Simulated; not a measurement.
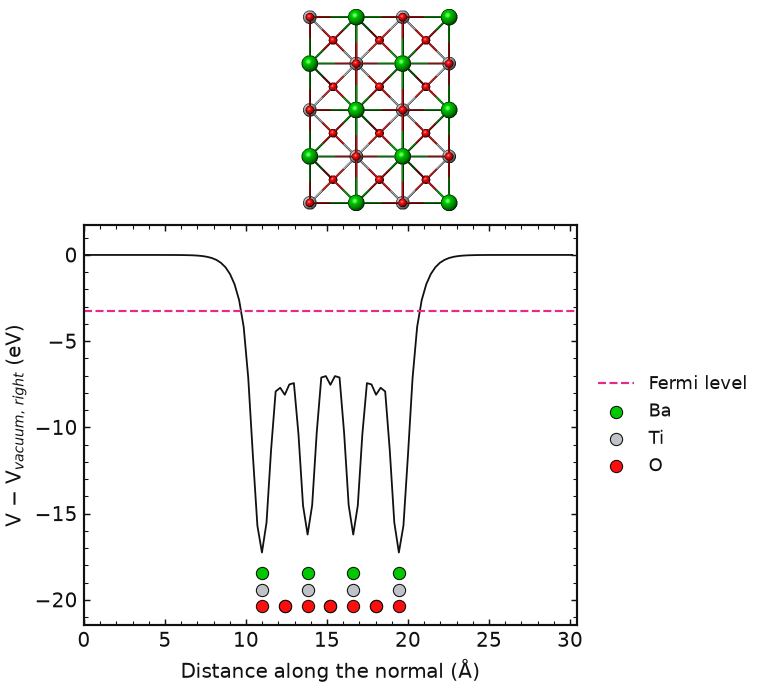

Plane-averaged electrostatic potential energy of an electron across the slab; circles at the bottom mark the heights of the atoms. The structure is drawn too.

Structure: a (101) slab cut from BaTiO₃ (Pm-3m), of composition Ba₂Ti₂O₅ (not the bulk's), ended by BaTiO planes, 18 atoms in the cell.

Computed with an electronic-structure code: DFT PBEsol, scalar-relativistic, plane waves, PAW, no spin polarisation, 7×5×1 k mesh, 420 eV cutoff, Gaussian smearing of 0.05 eV.

Question: What is the work function?

Answer: The work function is 3.26 eV, the same on both faces. The two vacuum levels agree, so the slab has no net dipole along its normal.

Question: How thick are slab and vacuum?

Answer: The outermost atoms are 8.4 Å apart, which leaves 22.0 Å of vacuum in a cell 30.4 Å high.

The atoms aren't at rest in this cell (largest force 3.2 eV/Å), so the relaxed material can differ.

The PBEsol single point behind this (18 atoms in its input) needed 39 s (wall time) on 2 threads of Intel Xeon Platinum 8488C (Sapphire Rapids), with a peak memory of 1.4 GiB. The host was shared with other jobs. The program was a development build.
